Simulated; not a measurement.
**CH₂O with SiH₃Cl: superposition error and deformation**

Aim: split the binding of a pair into the counterpoise interaction, the basis-set superposition error and the cost of deforming the fragments.

The runs use an electronic-structure code, Gaussian basis; PBE0-D4 structures, single points in def2-TZVPPD.

Levels: PBE-D4, revPBE-D4, BLYP-D4, r2SCAN-D4, B97M-V, PBE0-D4, B3LYP-D4, HSE06-D4, wB97X-V, wB97M-V, B2PLYP, Hartree-Fock, MP2, CCSD, CCSD(T).

Correlated methods freeze the cores. B3LYP uses VWN-RPA correlation. B2PLYP carries no dispersion term here.

129 further runs of the same task are left out: 129 set aside as unsound or not needed. Runs told in other sessions of the task aren't counted.

## 1. The system as given

The relaxed pair: 9 atoms, charge 0, spin multiplicity 1.

Atoms are counted from 1 here; the program's logs count them from 0.

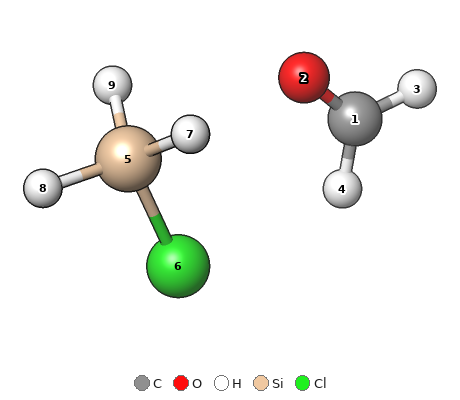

Start geometry, drawn with carbon grey, oxygen red, hydrogen white, silicon light orange, chlorine green; atoms are numbered from 1 in the order of the file.

As a file:

```mol
CH5ClOSi
  3D, bonds by distance, orders not assigned

  9  7  0  0  0  0  0  0  0  0999 V2000
   -0.1786    0.4707   -2.0892 C   0  0
    0.4923    0.8596   -1.1765 O   0  0
   -0.0721    0.8928   -3.1075 H   0  0
   -0.9333   -0.3270   -1.9577 H   0  0
    0.2365   -0.2956    1.7131 Si  0  0
   -1.1928   -1.4230    0.7390 Cl  0  0
    1.5592   -0.5625    1.1120 H   0  0
    0.2262   -0.7468    3.1267 H   0  0
   -0.1376    1.1317    1.6404 H   0  0
  1  2  8  0
  1  3  8  0
  1  4  8  0
  5  6  8  0
  5  7  8  0
  5  8  8  0
  5  9  8  0
M  END
```

Atoms 1 to 4 are fragment A (CH₂O), the rest fragment B (SiH₃Cl). From earlier runs, pair energy (eV) and counterpoise interaction (kJ/mol):

| method | E(pair) | interaction |
| --- | --- | --- |
| PBE-D4 | -23555.24551 | -14.00 |
| revPBE-D4 | -23563.67357 | -12.62 |
| BLYP-D4 | -23567.46165 | -13.21 |
| r2SCAN-D4 | -23564.81125 | -13.84 |
| B97M-V | -23562.21654 | -14.21 |
| PBE0-D4 | -23557.12462 | -14.11 |
| B3LYP-D4 | -23569.58805 | -14.30 |
| HSE06-D4 | -23556.56179 | -13.93 |
| wB97X-V | -23564.00258 | -14.51 |
| wB97M-V | -23565.56766 | -14.85 |
| B2PLYP | -23559.02719 | -8.57 |
| Hartree-Fock | -23515.22058 | -3.66 |
| MP2 | -23534.85414 | -12.71 |
| CCSD(T) | -23536.96928 | -12.12 |

First each fragment is run alone in its own basis, frozen in the shape it has in the pair (a, b).

## 2. PBE-D4/def2-TZVPPD

Input file a/in.yaml:

```yaml
crystal:
  periodic: [false, false, false]
  atoms:
    - {symbol: C, position_ang: [-0.178595, 0.470688, -2.089186]}
    - {symbol: O, position_ang: [0.492309, 0.859631, -1.176485]}
    - {symbol: H, position_ang: [-0.072054, 0.892805, -3.107546]}
    - {symbol: H, position_ang: [-0.933278, -0.327033, -1.957747]}
basis:
  gaussian: {orbitals: "def2-TZVPPD.json"}
hamiltonian: {xc: pbe, dispersion: d4}
```

Input file b/in.yaml:

```yaml
crystal:
  periodic: [false, false, false]
  atoms:
    - {symbol: Si, position_ang: [0.236517, -0.295559, 1.713143]}
    - {symbol: Cl, position_ang: [-1.192797, -1.423023, 0.739034]}
    - {symbol: H, position_ang: [1.559203, -0.562537, 1.111976]}
    - {symbol: H, position_ang: [0.226151, -0.746756, 3.126652]}
    - {symbol: H, position_ang: [-0.137556, 1.131685, 1.640358]}
basis:
  gaussian: {orbitals: "def2-TZVPPD.json"}
hamiltonian: {xc: pbe, dispersion: d4}
```

The basis file named in the input lies beside it (Basis Set Exchange, JSON).

Each run has its own folder and the same command.

On the command line:

```bash
$ dft run in.yaml --threads 4 --pin off --events-out ev --progress --plain --max-ram 9574MiB
```

a printed, shortened:

```text
Functional definition: PBE
  name "PBE"
  cite "Perdew, Burke & Ernzerhof, Phys. Rev. Lett. 77, 3865 (1996) doi:10.1103/PhysRevLett.77.3865"
  parent pbe
[...]
476 factors; their error is unknown
[...]
mean field -3113.54785646 eV, -114.4207732865 hartree, gradient 4.3e-5 eV, S^2 0.000000; 0 other end points of the search recorded, 0 dependent functions left out
reference -3113.54789598 eV, -114.4207747386 hartree; 8, 8 occupied and 103, 103 virtual orbitals, 476 factors
Total energy: -3113.57217707 eV, -114.4216670522 hartree
```

Log of b, shortened:

```text
[... 4 set-up lines as earlier in the session ...]
[...]
806 factors; their error is unknown
[...]
mean field -20441.44878478 eV, -751.2093871290 hartree, gradient 1.1e-5 eV, S^2 0.000000; 0 other end points of the search recorded, 0 dependent functions left out
reference -20441.44883507 eV, -751.2093889773 hartree; 17, 17 occupied and 133, 133 virtual orbitals, 806 factors
Total energy: -20441.52373113 eV, -751.2121413565 hartree
```

They took 0.2 s (a), 0.35 s (b) on 4 threads of AMD EPYC 9R45, shared host.

## 3. r2SCAN-D4/def2-TZVPPD

The same edit goes into each in.yaml of step 2 (a, b):

```diff
-hamiltonian: {xc: pbe, dispersion: d4}
+hamiltonian: {xc: r2scan, dispersion: d4}
```

One command serves all of them, each in its own folder.

On the command line:

```bash
$ dft run in.yaml --threads 4 --pin off --events-out ev --progress --plain --max-ram 9574MiB
```

a printed, shortened:

```text
Functional definition: r2SCAN
  name "r2SCAN"
  cite "Furness, Kaplan, Ning, Perdew & Sun, J. Phys. Chem. Lett. 11, 8208 (2020) doi:10.1021/acs.jpclett.0c02405"
  cite "Furness, Kaplan, Ning, Perdew & Sun, J. Phys. Chem. Lett. 11, 9248 (2020) doi:10.1021/acs.jpclett.0c03077"
  parent r2scan
[...]
476 factors; their error is unknown
[...]
mean field -3115.35143591 eV, -114.4870536085 hartree, gradient 4.1e-5 eV, S^2 0.000000; 0 other end points of the search recorded, 0 dependent functions left out
reference -3115.35144874 eV, -114.4870540803 hartree; 8, 8 occupied and 103, 103 virtual orbitals, 476 factors
Total energy: -3115.35704478 eV, -114.4872597307 hartree
```

Log of b, shortened:

```text
[... 5 set-up lines as earlier in the session ...]
[...]
806 factors; their error is unknown
[...]
mean field -20449.29023603 eV, -751.4975551473 hartree, gradient 3.9e-5 eV, S^2 0.000000; 0 other end points of the search recorded, 0 dependent functions left out
reference -20449.29025346 eV, -751.4975557879 hartree; 17, 17 occupied and 133, 133 virtual orbitals, 806 factors
Total energy: -20449.30653008 eV, -751.4981539425 hartree
```

Wall times: 0.3 s (a), 0.6 s (b) on 4 threads of AMD EPYC 9R45, shared host.

## 4. PBE0-D4/def2-TZVPPD

Each input of step 3 (a, b) changes in the same lines:

```diff
-hamiltonian: {xc: r2scan, dispersion: d4}
+hamiltonian: {xc: pbe0, dispersion: d4}
+output: {orbitals: {seedname: orbitals}}
```

Each run has its own folder and the same command.

On the command line:

```bash
$ dft run in.yaml --threads 4 --pin off --events-out ev --progress --plain --max-ram 9574MiB
```

a printed, shortened:

```text
Functional definition: PBE0
  name "PBE0"
  cite "Adamo & Barone, J. Chem. Phys. 110, 6158 (1999) doi:10.1063/1.478522"
[... 2 set-up lines as earlier in the session ...]
[...]
476 factors; their error is unknown
[...]
mean field -3113.53017235 eV, -114.4201234074 hartree, gradient 2.9e-5 eV, S^2 0.000000; 0 other end points of the search recorded, 0 dependent functions left out
reference -3113.53020200 eV, -114.4201244968 hartree; 8, 8 occupied and 103, 103 virtual orbitals, 476 factors
Total energy: -3113.54981690 eV, -114.4208453310 hartree
```

Output in b, shortened:

```text
[... 5 set-up lines as earlier in the session ...]
[...]
833 factors; their error is unknown
[...]
mean field -20443.36215251 eV, -751.2797020961 hartree, gradient 4.5e-5 eV, S^2 0.000000; 0 other end points of the search recorded, 0 dependent functions left out
reference -20443.36219070 eV, -751.2797034995 hartree; 17, 17 occupied and 133, 133 virtual orbitals, 833 factors
Total energy: -20443.42446300 eV, -751.2819919646 hartree
```

Wall times: 0.2 s (a), 0.4 s (b) on 4 threads of AMD EPYC 9R45, shared host.

## 5. B3LYP-D4/def2-TZVPPD

The same edit goes into each in.yaml of step 4 (a, b):

```diff
-hamiltonian: {xc: pbe0, dispersion: d4}
-output: {orbitals: {seedname: orbitals}}
+hamiltonian: {xc: {name: B3LYP}, dispersion: d4}
```

One command serves all of them, each in its own folder.

On the command line:

```bash
$ dft run in.yaml --threads 4 --pin off --events-out ev --progress --plain --max-ram 9574MiB
```

Log of a, shortened:

```text
Functional definition: B3LYP
  name "B3LYP"
  cite "Stephens, Devlin, Chabalowski & Frisch, J. Phys. Chem. 98, 11623 (1994) doi:10.1021/j100096a001"
  cite "Becke, Phys. Rev. A 38, 3098 (1988) doi:10.1103/PhysRevA.38.3098"
  cite "Lee, Yang & Parr, Phys. Rev. B 37, 785 (1988) doi:10.1103/PhysRevB.37.785"
  cite "Vosko, Wilk & Nusair, Can. J. Phys. 58, 1200 (1980) doi:10.1139/p80-159"
[...]
476 factors; their error is unknown
[...]
mean field -3117.22537470 eV, -114.5559195889 hartree, gradient 5.1e-5 eV, S^2 0.000000; 0 other end points of the search recorded, 0 dependent functions left out
reference -3117.22558553 eV, -114.5559273367 hartree; 8, 8 occupied and 103, 103 virtual orbitals, 476 factors
Total energy: -3117.26466092 eV, -114.5573633308 hartree
```

b printed, shortened:

```text
[... 6 set-up lines as earlier in the session ...]
[...]
826 factors; their error is unknown
[...]
mean field -20452.04747358 eV, -751.5988817585 hartree, gradient 5.3e-5 eV, S^2 0.000000; 0 other end points of the search recorded, 0 dependent functions left out
reference -20452.04772479 eV, -751.5988909900 hartree; 17, 17 occupied and 133, 133 virtual orbitals, 826 factors
Total energy: -20452.17070775 eV, -751.6034105307 hartree
```

They took 0.2 s (a), 0.45 s (b) on 4 threads of AMD EPYC 9R45, shared host.

## 6. wB97X-V/def2-TZVPPD

Each input of step 5 (a, b) changes in the same lines:

```diff
-hamiltonian: {xc: {name: B3LYP}, dispersion: d4}
+hamiltonian: {xc: {name: wB97X-V}}
```

One command serves all of them, each in its own folder.

On the command line:

```bash
$ dft run in.yaml --threads 4 --pin off --events-out ev --progress --plain --max-ram 9574MiB
```

a printed, shortened:

```text
Functional definition: wB97X-V
  name "wB97X-V"
  cite "Mardirossian & Head-Gordon, Phys. Chem. Chem. Phys. 16, 9904 (2014) doi:10.1039/C3CP54374A"
  cite "Becke, J. Chem. Phys. 107, 8554 (1997) doi:10.1063/1.475007"
  cite "Vydrov & Van Voorhis, J. Chem. Phys. 133, 244103 (2010) doi:10.1063/1.3521275"
[...]
      + integral(e_c_pw_opposite_spin*poly(b97_u_opposite, cos0, cos1)) + vv10(b, c)
476 factors; their error is unknown
151 factors; integrals over basis functions are off by at most 2.6e-5 eV
[...]
mean field -3116.02476996 eV, -114.5117981787 hartree, gradient 3.6e-5 eV, S^2 0.000000; 0 other end points of the search recorded, 0 dependent functions left out
reference -3116.02476812 eV, -114.5117981108 hartree; 8, 8 occupied and 103, 103 virtual orbitals, 476 factors
Total energy: -3116.02476812 eV, -114.5117981108 hartree
```

Output in b, shortened:

```text
[... 5 set-up lines as earlier in the session ...]
[...]
      + integral(e_c_pw_opposite_spin*poly(b97_u_opposite, cos0, cos1)) + vv10(b, c)
819 factors; their error is unknown
203 factors; integrals over basis functions are off by at most 3.1e-5 eV
[...]
mean field -20447.82344994 eV, -751.4436517527 hartree, gradient 3.8e-5 eV, S^2 0.000000; 0 other end points of the search recorded, 0 dependent functions left out
reference -20447.82344748 eV, -751.4436516625 hartree; 17, 17 occupied and 133, 133 virtual orbitals, 819 factors
Total energy: -20447.82344748 eV, -751.4436516625 hartree
```

They took 0.45 s (a), 0.95 s (b) on 4 threads of AMD EPYC 9R45, shared host.

## 7. wB97M-V/def2-TZVPPD

The same edit goes into each in.yaml of step 6 (a, b):

```diff
-hamiltonian: {xc: {name: wB97X-V}}
+hamiltonian: {xc: {name: wB97M-V}}
```

One command serves all of them, each in its own folder.

On the command line:

```bash
$ dft run in.yaml --threads 4 --pin off --events-out ev --progress --plain --max-ram 9574MiB
```

Log of a, shortened:

```text
Functional definition: wB97M-V
  name "wB97M-V"
  cite "Mardirossian & Head-Gordon, J. Chem. Phys. 144, 214110 (2016) doi:10.1063/1.4952647"
[... 2 set-up lines as earlier in the session ...]
  # Of w^i u^j: cxij and so on, Table III.
[...]
  gx(w, u) = 1 - cx + cx01*u + cx10*w
[...]
      + integral(e_c_pw_mod_opposite_spin*gos(b97_w_opposite, b97_u_opposite)) + vv10(b, c)
476 factors; their error is unknown
151 factors; integrals over basis functions are off by at most 2.6e-5 eV
[...]
mean field -3115.96627226 eV, -114.5096484278 hartree, gradient 4.1e-5 eV, S^2 0.000000; 0 other end points of the search recorded, 0 dependent functions left out
reference -3115.96631910 eV, -114.5096501491 hartree; 8, 8 occupied and 103, 103 virtual orbitals, 476 factors
Total energy: -3115.96631910 eV, -114.5096501491 hartree
```

b printed, shortened:

```text
[... 5 set-up lines as earlier in the session ...]
  # Of w^i u^j: cxij and so on, Table III.
[...]
  gx(w, u) = 1 - cx + cx01*u + cx10*w
[...]
      + integral(e_c_pw_mod_opposite_spin*gos(b97_w_opposite, b97_u_opposite)) + vv10(b, c)
814 factors; their error is unknown
203 factors; integrals over basis functions are off by at most 3.1e-5 eV
[...]
mean field -20449.44318585 eV, -751.5031759496 hartree, gradient 5.1e-5 eV, S^2 0.000000; 0 other end points of the search recorded, 0 dependent functions left out
reference -20449.44324865 eV, -751.5031782574 hartree; 17, 17 occupied and 133, 133 virtual orbitals, 814 factors
Total energy: -20449.44324865 eV, -751.5031782574 hartree
```

Times: 0.5 s (a), 1.1 s (b) on 4 threads of AMD EPYC 9R45, shared host.

## 8. B2PLYP/def2-TZVPPD

Each input of step 7 (a, b) changes in the same lines:

```diff
-hamiltonian: {xc: {name: wB97M-V}}
+hamiltonian: {xc: {name: B2PLYP}}
```

The same command starts each run, in its folder.

On the command line:

```bash
$ dft run in.yaml --threads 4 --pin off --events-out ev --progress --plain --max-ram 9574MiB
```

Log of a, shortened:

```text
Functional definition: B2PLYP
  name "B2PLYP"
  cite "Grimme, J. Chem. Phys. 124, 034108 (2006) doi:10.1063/1.2148954"
[... 2 set-up lines as earlier in the session ...]
[...]
655 factors; integrals over basis functions are off by at most 6.7e-4 eV
[...]
mean field -3111.34843535 eV, -114.3399460516 hartree, gradient 2.7e-6 eV, S^2 0.000000; 0 other end points of the search recorded, 0 dependent functions left out
2 core orbitals not correlated: weight in the atoms' cores, before any rotation towards them, 1.000 or more for the frozen orbitals, at most 0.000 for the correlated occupied ones
reference -3111.34856376 eV, -114.3399507704 hartree; 6, 6 occupied and 103, 103 virtual orbitals, 655 factors
second order -13.09545358 eV of doubles, -0.00000000 eV of singles
Total energy: -3114.88433623 eV, -114.4698880119 hartree
```

b printed, shortened:

```text
[... 5 set-up lines as earlier in the session ...]
[...]
841 factors; integrals over basis functions are off by at most 7.2e-4 eV
[...]
mean field -20441.15449121 eV, -751.1985720399 hartree, gradient 2.3e-6 eV, S^2 0.000000; 0 other end points of the search recorded, 0 dependent functions left out
10 core orbitals not correlated: weight in the atoms' cores, before any rotation towards them, 1.000 or more for the frozen orbitals, at most 0.000 for the correlated occupied ones
reference -20441.15465090 eV, -751.1985779081 hartree; 7, 7 occupied and 133, 133 virtual orbitals, 841 factors
second order -10.69586455 eV of doubles, -0.00000000 eV of singles
Total energy: -20444.04253432 eV, -751.3047056666 hartree
```

Times: 0.3 s (a), 0.65 s (b) on 4 threads of AMD EPYC 9R45, shared host.

## 9. BLYP-D4/def2-TZVPPD

The same edit goes into each in.yaml of step 8 (a, b):

```diff
-hamiltonian: {xc: {name: B2PLYP}}
+hamiltonian: {xc: {name: BLYP}, dispersion: d4}
```

Each run has its own folder and the same command.

On the command line:

```bash
$ dft run in.yaml --threads 4 --pin off --events-out ev --progress --plain --max-ram 9574MiB
```

a printed, shortened:

```text
Functional definition: BLYP
  name "BLYP"
[... 2 set-up lines as earlier in the session ...]
[...]
476 factors; their error is unknown
[...]
mean field -3116.51220148 eV, -114.5297109565 hartree, gradient 3.2e-5 eV, S^2 0.000000; 0 other end points of the search recorded, 0 dependent functions left out
reference -3116.51247785 eV, -114.5297211130 hartree; 8, 8 occupied and 103, 103 virtual orbitals, 476 factors
Total energy: -3116.57037875 eV, -114.5318489320 hartree
```

b printed, shortened:

```text
[... 4 set-up lines as earlier in the session ...]
[...]
806 factors; their error is unknown
[...]
mean field -20450.58130643 eV, -751.5450011093 hartree, gradient 6.8e-5 eV, S^2 0.000000; 0 other end points of the search recorded, 0 dependent functions left out
reference -20450.58163570 eV, -751.5450132100 hartree; 17, 17 occupied and 133, 133 virtual orbitals, 806 factors
Total energy: -20450.74939977 eV, -751.5511784259 hartree
```

Times: 0.2 s (a), 0.35 s (b) on 4 threads of AMD EPYC 9R45, shared host.

## 10. revPBE-D4/def2-TZVPPD

The same edit goes into each in.yaml of step 9 (a, b):

```diff
-hamiltonian: {xc: {name: BLYP}, dispersion: d4}
+hamiltonian: {xc: {name: revPBE}, dispersion: d4}
```

Each run has its own folder and the same command.

On the command line:

```bash
$ dft run in.yaml --threads 4 --pin off --events-out ev --progress --plain --max-ram 9574MiB
```

a printed, shortened:

```text
Functional definition: revPBE
  name "revPBE"
  cite "Zhang & Yang, Phys. Rev. Lett. 80, 890 (1998) doi:10.1103/PhysRevLett.80.890"
[... 1 set-up line as earlier in the session ...]
[...]
476 factors; their error is unknown
[...]
mean field -3116.27638280 eV, -114.5210447800 hartree, gradient 4.4e-5 eV, S^2 0.000000; 0 other end points of the search recorded, 0 dependent functions left out
reference -3116.27643158 eV, -114.5210465724 hartree; 8, 8 occupied and 103, 103 virtual orbitals, 476 factors
Total energy: -3116.37985856 eV, -114.5248474438 hartree
```

Log of b, shortened:

```text
[... 4 set-up lines as earlier in the session ...]
[...]
806 factors; their error is unknown
[...]
mean field -20446.93346761 eV, -751.4109455054 hartree, gradient 1.3e-5 eV, S^2 0.000000; 0 other end points of the search recorded, 0 dependent functions left out
reference -20446.93353024 eV, -751.4109478069 hartree; 17, 17 occupied and 133, 133 virtual orbitals, 806 factors
Total energy: -20447.15850288 eV, -751.4192153991 hartree
```

Times: 0.2 s (a), 0.35 s (b) on 4 threads of AMD EPYC 9R45, shared host.

## 11. B97M-V/def2-TZVPPD

Each input of step 10 (a, b) changes in the same lines:

```diff
-hamiltonian: {xc: {name: revPBE}, dispersion: d4}
+hamiltonian: {xc: {name: B97M-V}}
```

One command serves all of them, each in its own folder.

On the command line:

```bash
$ dft run in.yaml --threads 4 --pin off --events-out ev --progress --plain --max-ram 9574MiB
```

Output in a, shortened:

```text
Functional definition: B97M-V
  name "B97M-V"
  cite "Mardirossian & Head-Gordon, J. Chem. Phys. 142, 074111 (2015) doi:10.1063/1.4907719"
[... 2 set-up lines as earlier in the session ...]
  # Of w^i u^j: cxij and so on, Table III.
[...]
  gx(w, u) = cx00 + cx01*u + cx02*u^2 + (cx10 + cx11*u)*w
[...]
  gos(w, u) = cos00 + cos01*u + cos03*u^3 + cos10*w + cos32*w^3*u^2
[...]
      + integral(e_c_pw_mod_opposite_spin*gos(b97_w_opposite, b97_u_opposite)) + vv10(b, c)
476 factors; their error is unknown
[...]
mean field -3116.42687448 eV, -114.5265752473 hartree, gradient 3.5e-5 eV, S^2 0.000000; 0 other end points of the search recorded, 0 dependent functions left out
reference -3116.42692894 eV, -114.5265772485 hartree; 8, 8 occupied and 103, 103 virtual orbitals, 476 factors
Total energy: -3116.42692894 eV, -114.5265772485 hartree
```

b printed, shortened:

```text
[... 5 set-up lines as earlier in the session ...]
  # Of w^i u^j: cxij and so on, Table III.
[...]
  gx(w, u) = cx00 + cx01*u + cx02*u^2 + (cx10 + cx11*u)*w
[...]
  gos(w, u) = cos00 + cos01*u + cos03*u^3 + cos10*w + cos32*w^3*u^2
[...]
      + integral(e_c_pw_mod_opposite_spin*gos(b97_w_opposite, b97_u_opposite)) + vv10(b, c)
806 factors; their error is unknown
[...]
mean field -20445.63759908 eV, -751.3633232151 hartree, gradient 6.1e-5 eV, S^2 0.000000; 0 other end points of the search recorded, 0 dependent functions left out
reference -20445.63767196 eV, -751.3633258936 hartree; 17, 17 occupied and 133, 133 virtual orbitals, 806 factors
Total energy: -20445.63767196 eV, -751.3633258936 hartree
```

They took 0.5 s (a), 1 s (b) on 4 threads of AMD EPYC 9R45, shared host.

## 12. HSE06-D4/def2-TZVPPD

Each input of step 11 (a, b) changes in the same lines:

```diff
-hamiltonian: {xc: {name: B97M-V}}
+hamiltonian: {xc: hse06, dispersion: d4}
```

One command serves all of them, each in its own folder.

On the command line:

```bash
$ dft run in.yaml --threads 4 --pin off --events-out ev --progress --plain --max-ram 9574MiB
```

a printed, shortened:

```text
Functional definition: HSE06
  name "HSE06"
  cite "Heyd, Scuseria & Ernzerhof, J. Chem. Phys. 118, 8207 (2003) doi:10.1063/1.1564060"
  cite "Krukau, Vydrov, Izmaylov & Scuseria, J. Chem. Phys. 125, 224106 (2006) doi:10.1063/1.2404663"
  cite "Heyd & Scuseria, J. Chem. Phys. 120, 7274 (2004) doi:10.1063/1.1668634"
  cite "Ernzerhof & Perdew, J. Chem. Phys. 109, 3313 (1998) doi:10.1063/1.476928"
[...]
476 factors; their error is unknown
48 factors; integrals over basis functions are off by at most 9.1e-6 eV
[...]
mean field -3113.37711002 eV, -114.4144984703 hartree, gradient 3.4e-5 eV, S^2 0.000000; 0 other end points of the search recorded, 0 dependent functions left out
reference -3113.37714922 eV, -114.4144999109 hartree; 8, 8 occupied and 103, 103 virtual orbitals, 476 factors
Total energy: -3113.39495853 eV, -114.4151543911 hartree
```

Output in b, shortened:

```text
[... 6 set-up lines as earlier in the session ...]
[...]
833 factors; their error is unknown
77 factors; integrals over basis functions are off by at most 1.9e-5 eV
[...]
mean field -20442.96029550 eV, -751.2649341235 hartree, gradient 4.1e-5 eV, S^2 0.000000; 0 other end points of the search recorded, 0 dependent functions left out
reference -20442.96034610 eV, -751.2649359829 hartree; 17, 17 occupied and 133, 133 virtual orbitals, 833 factors
Total energy: -20443.01845018 eV, -751.2670712685 hartree
```

Times: 0.25 s (a), 0.5 s (b) on 4 threads of AMD EPYC 9R45, shared host.

(Part 1 of 3 ends here.)
